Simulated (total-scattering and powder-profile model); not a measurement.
# K₂P₃: how vibrations blur the distances

K₂P₃ in the orthorhombic space group Fmmm; a = 8.600 Å, b = 9.354 Å and c = 14.260 Å (computed by DFT). G(r) was computed for neutrons from the same positions with three strengths of thermal motion, and cut at Q = 25 Å⁻¹.

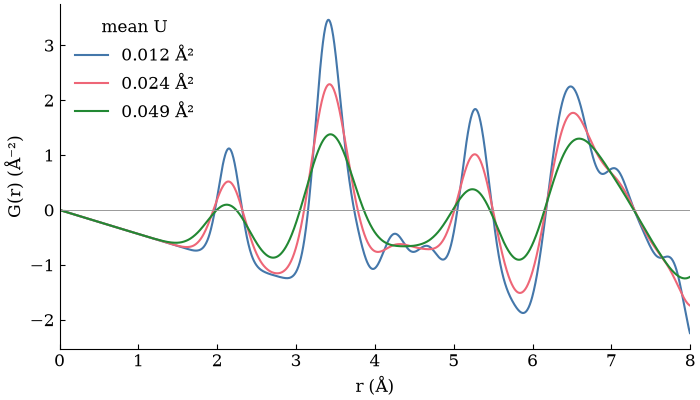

The highest peak shown, at 3.41 Å, sinks from 3.5 to 1.4 Å⁻² as the mean square displacement of the atoms (along one direction) goes from 0.012 to 0.049 Å². A pair's distance spreads by the displacements of both atoms, so its peak has the variance Uᵢ + Uⱼ; the number of pairs, and with it the area, stays. The model lets near neighbours move partly together, which keeps the first peaks sharper than the far ones. Whether K₂P₃ takes this structure at room conditions isn't tested here.
